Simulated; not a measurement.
# ε₂ of Cu₃N by LDA, PBEsol and r²SCAN

Cu₃N in the cubic space group Pm3̄m, with a = 3.807 Å. The same cell was run with LDA, PBEsol and r²SCAN on 10 × 10 × 10 k-points with the bands interpolated in between, for independent particles. The plot shows ε₂.

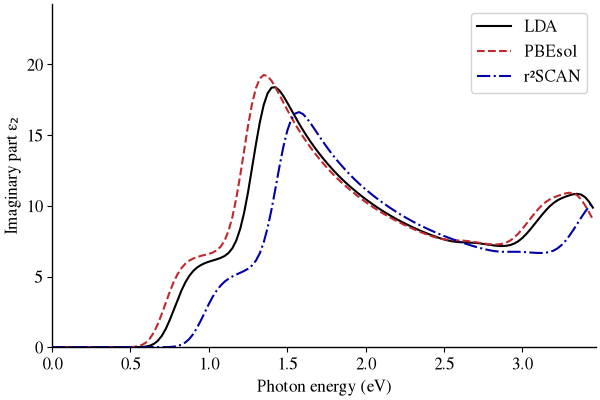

| functional | smallest vertical gap (eV) | ε∞ | one peak of ε₂ (eV) |
| --- | --- | --- | --- |
| LDA | 0.70 | 14.51 | 1.4 |
| PBEsol | 0.64 | 15.32 | 1.4 |
| r²SCAN | 0.85 | 12.60 | 1.6 |

r²SCAN opens the widest vertical gap, 0.85 eV, 0.21 eV more than PBEsol, and has the lowest ε∞. Moved up by 0.25 eV, the curve of PBEsol stays within 16 % of the tallest peak from that of r²SCAN. Local fields are left out. With LDA the smallest gap of all, 0.18 eV, is indirect; the weak absorption that sets in there needs phonons and is missing here. All of these functionals as a rule give too small a gap.

Values given without a source come from calculations.

Wall times of the underlying runs (SCF, optical response and bands, Cu3N, 4 atoms, k-mesh 6×6×6, dense mesh 10×10×10), all on 4 threads of Arm Neoverse V1, shared host:

| level | cutoff | wall time |
| --- | --- | --- |
| PBEsol | 420 eV | 25 s |
| LDA | 420 eV | 25 s |
| r2SCAN | 500 eV | 40 s |
